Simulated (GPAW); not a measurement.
**TePb: what the settings do to the optical spectrum**

How far do the settings move the optical read-outs of TePb?

Calculated with GPAW 26.7.0; DFT, LDA, plane-wave PAW (GPAW data sets), scalar-relativistic, RPA, optical limit.

## Step 1: The structure

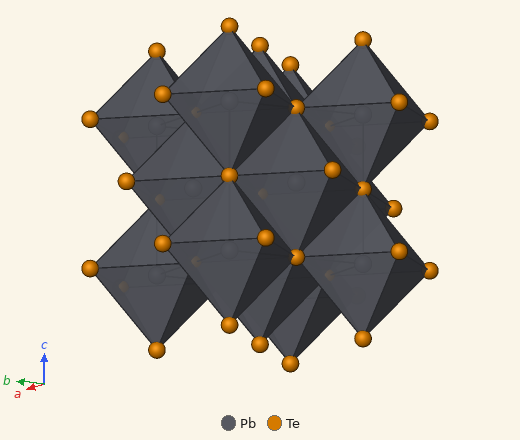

The cell as given, from a free direction (lead dark grey, tellurium orange). This picture shows the conventional cell, with its axes. Some periodic images of atoms are drawn too.

Coordinates:

```
Pb Te
1.0
     0.00000    3.23100    3.23100
     3.23100    0.00000    3.23100
     3.23100    3.23100    0.00000
Pb Te
1 1
Direct
  0.00000 0.00000 0.00000
  0.50000 0.50000 0.50000
```

## Step 2: Ground state

The self-consistent density comes first; it also tells whether there is a gap, which decides the occupations and the need for a Drude term.

This step: DFT, LDA, plane-wave PAW (GPAW data sets), scalar-relativistic, ground state (GPAW 26.7.0).

File gs.py:

```python
from ase import Atoms
from ase.dft.bandgap import bandgap
from gpaw import GPAW, PW, FermiDirac

atoms = Atoms(['Pb', 'Te'],
              cell=[[0.00000000, 3.23100000, 3.23100000],
                    [3.23100000, 0.00000000, 3.23100000],
                    [3.23100000, 3.23100000, 0.00000000]],
              scaled_positions=[[0.00000000, 0.00000000, 0.00000000],
                                [0.50000000, 0.50000000, 0.50000000]],
              pbc=[True, True, True])
atoms.calc = GPAW(mode=PW(400), xc='LDA', kpts={'size': (6, 6, 6), 'gamma': True},
                  occupations=FermiDirac(0.05), maxiter=150, txt='gs.txt')
print('energy (eV)', atoms.get_potential_energy())
print('Fermi level (eV)', atoms.calc.get_fermi_level())
print('valence electrons', atoms.calc.get_number_of_electrons())
print('gap (eV)', bandgap(atoms.calc, output=None)[0])
print('direct gap (eV)', bandgap(atoms.calc, direct=True, output=None)[0])
atoms.calc.write('gs.gpw')
```

Run with:

```bash
> OMP_NUM_THREADS=1 python gs.py
```

Numbers of over 12 decimals in the logs are rounded to 6 here.

What it wrote:

```text
__  _  _
 | _ |_)|_||  |
 |__||  | ||/\| - 26.7.0

Versions:
  Python: 3.12.14
  ASE:    3.29.0
  Numpy:  2.5.5
  Scipy:  1.18.1
  Libxc:  7.0.0

Input parameters:
  mode=PW(ecut=400.0),
  kpts=MonkhorstPack(size=(6, 6, 6), gamma=True),
  maxiter=150,
  occupations=Occupations(name='fermi-dirac', width=0.05, fixmagmom=False),
  xc=XC(name='LDA')

Diagonalizing LCAO Hamiltonian
Converting LCAO to pw mode

[...]
|          2 |       -11.265 |     2.000 |
|          3 |       -11.265 |     2.000 |
[...]
|         11 |         9.300 |     0.000 |
|         12 |         9.300 |     0.000 |

Gap: 0.617 eV
Transition (v -> c):
  (s=0, k=15, n=9, [0.50, 0.50, 0.50]) -> (s=0, k=15, n=10, [0.50, 0.50, 0.50])
No difference between direct/indirect transitions

--- standard output ---
energy (eV) -8.993924
Fermi level (eV) 5.644674
valence electrons 20.0
gap (eV) 0.616531
direct gap (eV) 0.616531
[key lines of the parts left out:]
Converged in 8 steps
Free energy:      -8.993954
dipole moment: (-27.419551, -27.419551, -27.419551)  # |e|*Ang
```

Run time: 5.2 s. Hardware: 1 thread of Arm Neoverse V2, shared host; peak memory 0.14 GiB.

This step gave:

| Item | Value |
| --- | --- |
| energy | -8.994 eV |
| Fermi energy | 5.645 eV |
| gap on the k-mesh | 0.6165 eV |
| direct gap on the mesh | 0.6165 eV |
| electrons | 20 |

There is a gap, 0.62 eV on this mesh (points off the mesh can give less), so no carriers' term is needed.

## Step 3: Dielectric function, RPA

Transitions between filled and empty bands, summed over the zone, give the optical response, so mesh, band count and broadening shape it.

The induced potential is part of this response.

This step: DFT, LDA, plane-wave PAW (GPAW data sets), scalar-relativistic, RPA, optical limit (GPAW 26.7.0).

File df.py:

```python
from gpaw.response.df import DielectricFunction

df = DielectricFunction('full.gpw', frequencies={'type': 'nonlinear', 'domega0': 0.03, 'omega2': 8},
                        ecut=50,
                        eta=0.05,
                        nbands=43,
                        txt='df.txt')
for direction in ['x']:
    df.get_dielectric_function(xc='RPA', direction=direction, filename=f'df_{direction}.csv')
```

Run with:

```bash
> OMP_NUM_THREADS=1 python df.py
```

What it wrote:

```text
Using integrator: PointIntegrator
NonLinearFrequencyDescriptor(from 0.000 to 49.084 eV, 463 points)
Nonperiodic BCs:  [False False False]
Using integrator: PointIntegrator
NonLinearFrequencyDescriptor(from 0.000 to 49.084 eV, 463 points)
Nonperiodic BCs:  [False False False]

Calculating chi0 body with:
    Ground state adapter containing:
    Number of spins: 1
    Number of kpoints: 4096
    Number of irreducible kpoints: 145
    Number of completely occupied states: 10
    Number of partially occupied states: 10

    Linear response parametrization:
    q_c: [0.0, 0.0, 0.0]
[...]
Calculating chi0 optical extensions with:
    Ground state adapter containing:
    Number of spins: 1
    Number of kpoints: 4096
    Number of irreducible kpoints: 145
    Number of completely occupied states: 10
    Number of partially occupied states: 10

    Linear response parametrization:
    Number of frequency points: 463
    Planewave cutoff: 50.0
    Number of bands: 43
    Number of planewaves: 59
    Broadening (eta): 0.05
Integrating chi0 head and wings.

Symmetries of q_c:
    Direct symmetries (Uq -> q): 48
    Indirect symmetries (TUq -> q): 0
In total 48 allowed symmetries.

145 groups of equivalent kpoints. 96.4599609375% reduction.

Integral kind: spectral function wings
```

Wall time 29 s (1 thread); peak memory 0.31 GiB.

Numbers from this step:

```
electronic dielectric constant ε∞, mean over x, y and z (by symmetry where fewer were run) : 30.16
centre of weight of the strongest loss peak in the window                                  : 14.26 eV
```

The Im ε, E ∥ x has structure finer than the step of the table below, so its rows give means over 2.5 eV, whole bins alone (the curve runs from 0 to 25.0 eV). Peaks (eV: height): 1.70: 90.1.

Sum at mesh points, not converged in k; values under the direct gap are tails of Lorentzian lines. Table of Im ε, E ∥ x by photon energy; means over each step:

| photon energy (eV) | Im ε, E ∥ x |
| --- | --- |
| 2.5 | 30.8 |
| 5.0 | 2.43 |
| 7.5 | 2.74 |
| 10.0 | 1.18 |
| 12.5 | 0.608 |
| 15.0 | 0.333 |
| 17.5 | 0.408 |
| 20.0 | 0.402 |
| 22.5 | 0.275 |

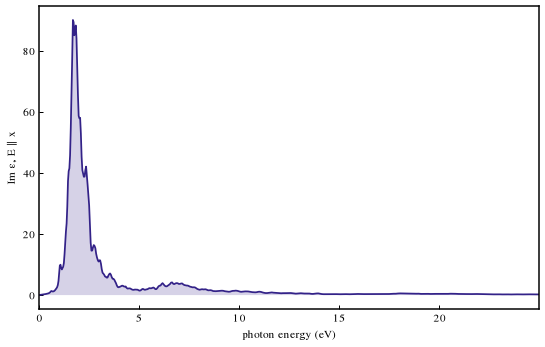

Im ε, E ∥ x, plotted against photon energy.

## Step 4: Scissors of 0.5 eV

A scissors shift moves all empty bands up rigidly, as a cheap stand-in for the quasiparticle correction.

df.py, as its differences from that of step 3:

```diff
@@ -6,2 +6,3 @@
                         nbands=43,
+                        eshift=0.5,
                         txt='df.txt')
```

Run with:

```bash
> OMP_NUM_THREADS=1 python df.py
```

What it wrote:

```text
Using integrator: PointIntegrator
NonLinearFrequencyDescriptor(from 0.000 to 49.084 eV, 463 points)
Nonperiodic BCs:  [False False False]
Using integrator: PointIntegrator
NonLinearFrequencyDescriptor(from 0.000 to 49.084 eV, 463 points)
Nonperiodic BCs:  [False False False]

Calculating chi0 body with:
    Ground state adapter containing:
    Number of spins: 1
    Number of kpoints: 4096
    Number of irreducible kpoints: 145
    Number of completely occupied states: 10
    Number of partially occupied states: 10

    Linear response parametrization:
    q_c: [0.0, 0.0, 0.0]
[...]
Calculating chi0 optical extensions with:
    Ground state adapter containing:
    Number of spins: 1
    Number of kpoints: 4096
    Number of irreducible kpoints: 145
    Number of completely occupied states: 10
    Number of partially occupied states: 10

    Linear response parametrization:
    Number of frequency points: 463
    Planewave cutoff: 50.0
    Number of bands: 43
    Number of planewaves: 59
    Broadening (eta): 0.05
Integrating chi0 head and wings.

Symmetries of q_c:
    Direct symmetries (Uq -> q): 48
    Indirect symmetries (TUq -> q): 0
In total 48 allowed symmetries.

145 groups of equivalent kpoints. 96.4599609375% reduction.

Integral kind: spectral function wings
```

The job ended after 29 s (1 thread; peak memory 0.31 GiB).

Numbers from this step:

| Property | Result |
| --- | --- |
| electronic dielectric constant ε∞, mean over x, y and z (by symmetry where fewer were run) | 24.28 |
| centre of weight of the strongest loss peak in the window | 15.16 eV |

The Im ε has structure finer than the step of the table below, so its rows give means over 2 eV, whole bins alone (the curve runs from 0 to 25.0 eV). Peaks (eV: height): base run 1.7: 90.1; scissors of 0.5 eV 2.2: 91.4.

The runs together. Im ε against photon energy; means over each step:

| photon energy (eV) | base run | scissors of 0.5 eV |
| --- | --- | --- |
| 2 | 37.0 | 33.7 |
| 4 | 4.24 | 7.84 |
| 6 | 2.79 | 2.32 |
| 8 | 2.25 | 2.87 |
| 10 | 1.19 | 1.30 |
| 12 | 0.692 | 0.805 |
| 14 | 0.410 | 0.480 |
| 16 | 0.315 | 0.316 |
| 18 | 0.444 | 0.416 |
| 20 | 0.403 | 0.419 |
| 22 | 0.305 | 0.352 |

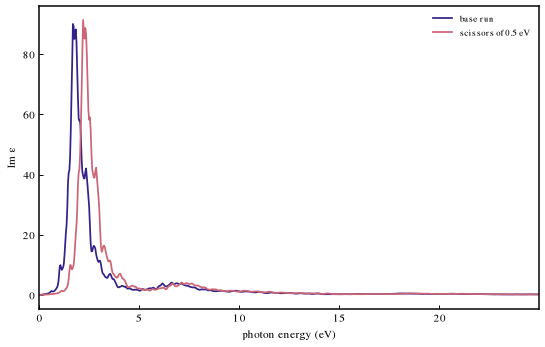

Im ε against photon energy.

ε∞ goes from 30.2 to 24.3 and the centre of weight of the strongest loss peak goes from 14.3 to 15.2 eV, at about the same cost.

## Step 5: Fewer bands

Transitions reach only as high as the empty bands summed, and the bands left out also lower the static response.

df.py, as its differences from that of step 4:

```diff
@@ -5,4 +5,3 @@
                         eta=0.05,
-                        nbands=43,
-                        eshift=0.5,
+                        nbands=21,
                         txt='df.txt')
```

Run with:

```bash
> OMP_NUM_THREADS=1 python df.py
```

What it wrote:

```text
Using integrator: PointIntegrator
NonLinearFrequencyDescriptor(from 0.000 to 35.512 eV, 418 points)
Nonperiodic BCs:  [False False False]
Using integrator: PointIntegrator
NonLinearFrequencyDescriptor(from 0.000 to 35.512 eV, 418 points)
Nonperiodic BCs:  [False False False]

Calculating chi0 body with:
    Ground state adapter containing:
    Number of spins: 1
    Number of kpoints: 4096
    Number of irreducible kpoints: 145
    Number of completely occupied states: 10
    Number of partially occupied states: 10

    Linear response parametrization:
    q_c: [0.0, 0.0, 0.0]
[...]
Calculating chi0 optical extensions with:
    Ground state adapter containing:
    Number of spins: 1
    Number of kpoints: 4096
    Number of irreducible kpoints: 145
    Number of completely occupied states: 10
    Number of partially occupied states: 10

    Linear response parametrization:
    Number of frequency points: 418
    Planewave cutoff: 50.0
    Number of bands: 21
    Number of planewaves: 59
    Broadening (eta): 0.05
Integrating chi0 head and wings.

Symmetries of q_c:
    Direct symmetries (Uq -> q): 48
    Indirect symmetries (TUq -> q): 0
In total 48 allowed symmetries.

145 groups of equivalent kpoints. 96.4599609375% reduction.

Integral kind: spectral function wings
```

Run time: 14 s. Hardware: 1 thread; peak memory 0.3 GiB.

This step gave:

* electronic dielectric constant ε∞, mean over x, y and z (by symmetry where fewer were run): 30.04

The runs together. Im ε against photon energy; read off at these points:

| photon energy (eV) | base run | fewer bands |
| --- | --- | --- |
| 0.0 | 0 | 0 |
| 1.0 | 6.31 | 6.28 |
| 1.7 | 90.0 | 89.2 |
| 2.0 | 58.3 | 58.2 |
| 3.0 | 11.2 | 11.3 |
| 4.0 | 2.61 | 2.62 |
| 5.0 | 1.51 | 1.51 |
| 6.0 | 2.97 | 2.90 |
| 7.0 | 3.65 | 3.62 |
| 8.0 | 1.79 | 1.85 |
| 9.0 | 1.35 | 1.39 |
| 10.0 | 1.22 | 1.28 |
| 11.0 | 1.09 | 1.17 |
| 12.0 | 0.601 | - |
| 13.0 | 0.563 | - |
| 14.0 | 0.496 | - |
| 15.0 | 0.281 | - |
| 16.0 | 0.346 | - |
| 17.0 | 0.317 | - |
| 18.0 | 0.538 | - |
| 19.0 | 0.436 | - |
| 20.0 | 0.406 | - |
| 21.0 | 0.368 | - |
| 22.0 | 0.333 | - |
| 23.0 | 0.239 | - |
| 24.0 | 0.216 | - |

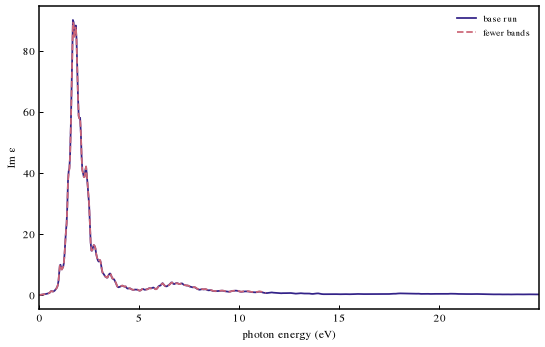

Im ε against photon energy.

ε∞ goes from 30.2 to 30.0, in 50 % of the base run's time.

## Step 6: A changed input

In this try the input is made faulty on purpose, to show what that does.

df.py, as its differences from that of step 5:

```diff
@@ -5,3 +5,3 @@
                         eta=0.05,
-                        nbands=21,
+                        nbands=11,
                         txt='df.txt')
```

Run with:

```bash
> OMP_NUM_THREADS=1 python df.py
```

What it wrote:

```text
Using integrator: PointIntegrator
NonLinearFrequencyDescriptor(from 0.000 to 20.694 eV, 334 points)
Nonperiodic BCs:  [False False False]
Using integrator: PointIntegrator
NonLinearFrequencyDescriptor(from 0.000 to 20.694 eV, 334 points)
Nonperiodic BCs:  [False False False]

Calculating chi0 body with:
    Ground state adapter containing:
    Number of spins: 1
    Number of kpoints: 4096
    Number of irreducible kpoints: 145
    Number of completely occupied states: 10
    Number of partially occupied states: 10

    Linear response parametrization:
    q_c: [0.0, 0.0, 0.0]
    Number of frequency points: 334
    Planewave cutoff: 50.0
    Number of bands: 11
    Number of planewaves: 59
    Broadening (eta): 0.05

Integrating chi0 body.

Symmetries of q_c:
    Direct symmetries (Uq -> q): 48
    Indirect symmetries (TUq -> q): 0
In total 48 allowed symmetries.

145 groups of equivalent kpoints. 96.4599609375% reduction.

Integral kind: spectral function

Calculating chi0 optical extensions with:
    Ground state adapter containing:
    Number of spins: 1
    Number of kpoints: 4096
    Number of irreducible kpoints: 145
    Number of completely occupied states: 10
    Number of partially occupied states: 10

    Linear response parametrization:
    Number of frequency points: 334
    Planewave cutoff: 50.0
    Number of bands: 11
    Number of planewaves: 59
    Broadening (eta): 0.05
Integrating chi0 head and wings.

Symmetries of q_c:
    Direct symmetries (Uq -> q): 48
    Indirect symmetries (TUq -> q): 0
In total 48 allowed symmetries.

145 groups of equivalent kpoints. 96.4599609375% reduction.

Integral kind: spectral function wings
```

Elapsed: 7 s, on 1 thread; peak memory 0.28 GiB.

The run finished. A setting was moved off its sound value on purpose, so it serves as a test and not as the result.

The fault put into the input: too few bands in the response.

The cure is to go back to the base run's input.

ε∞ goes from 30.2 to 23.4 and the centre of weight of the strongest loss peak goes from 14.3 to 11.1 eV, in 25 % of the base run's time.

The runs together. Table of Im ε by photon energy; read off at these points:

| photon energy (eV) | sound run | this run |
| --- | --- | --- |
| 0.00 | 0 | 0 |
| 1.70 | 90.0 | 75.1 |
| 1.84 | 88.3 | 81.0 |
| 2.50 | 30.2 | 25.5 |
| 5.00 | 1.51 | 0.621 |
| 7.50 | 2.92 | 0.0446 |
| 10.00 | 1.22 | 0.391 |
| 12.50 | 0.686 | 0.0775 |
| 15.00 | 0.281 | 0.00671 |
| 17.50 | 0.355 | 0.0439 |
| 20.00 | 0.406 | 0.0893 |
| 22.50 | 0.277 | - |

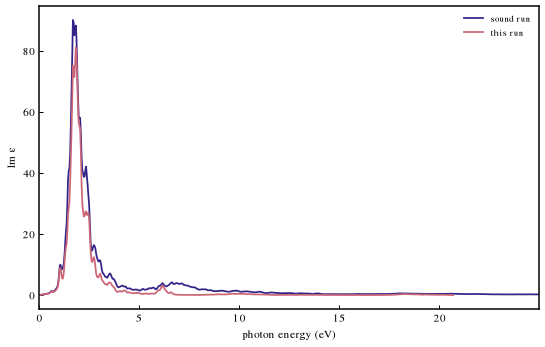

Im ε against photon energy.

## Step 7: Tetrahedron sum

Tetrahedron integration interpolates energies linearly between mesh points.

df.py, as its differences from that of step 6:

```diff
@@ -5,3 +5,4 @@
                         eta=0.05,
-                        nbands=11,
+                        nbands=43,
+                        integrationmode='tetrahedron integration',
                         txt='df.txt')
```

Run with:

```bash
> OMP_NUM_THREADS=1 python df.py
```

What it wrote:

```text
Using integrator: TetrahedronIntegrator
NonLinearFrequencyDescriptor(from 0.000 to 49.084 eV, 463 points)
Nonperiodic BCs:  [False False False]
Using integrator: TetrahedronIntegrator
NonLinearFrequencyDescriptor(from 0.000 to 49.084 eV, 463 points)
Nonperiodic BCs:  [False False False]

Calculating chi0 body with:
    Ground state adapter containing:
    Number of spins: 1
    Number of kpoints: 4096
    Number of irreducible kpoints: 145
    Number of completely occupied states: 10
    Number of partially occupied states: 10

    Linear response parametrization:
[...]
Calculating chi0 optical extensions with:
    Ground state adapter containing:
    Number of spins: 1
    Number of kpoints: 4096
    Number of irreducible kpoints: 145
    Number of completely occupied states: 10
    Number of partially occupied states: 10

    Linear response parametrization:
    Number of frequency points: 463
    Planewave cutoff: 50.0
    Number of bands: 43
    Number of planewaves: 59
    Broadening (eta): 0.05
Integrating chi0 head and wings.

Symmetries of q_c:
    Direct symmetries (Uq -> q): 48
    Indirect symmetries (TUq -> q): 0
In total 48 allowed symmetries.

145 groups of equivalent kpoints. 96.4599609375% reduction.
```

Elapsed: 33 s, on 1 thread; peak memory 0.32 GiB.

This step gave:

* electronic dielectric constant ε∞, mean over x, y and z (by symmetry where fewer were run): 28.44
* centre of weight of the strongest loss peak in the window: 14.52 eV

The tetrahedron sum gives smoother curves; where it departs from the point sum, at least one of the two isn't converged on this mesh.

[end of part 1 of 2]

[Machine, clock and banner lines and Python warnings are left out of the logs.]

[Logs are printed without paths, hosts, clocks, repeated set-up lines and the standing remarks that a program may print on its own settings, such as how far it seeks lower states.]

[Hosts, paths, dates, database ids (printed as entryN), source tags and the programs' standing remarks are cut or masked in the printed files.]
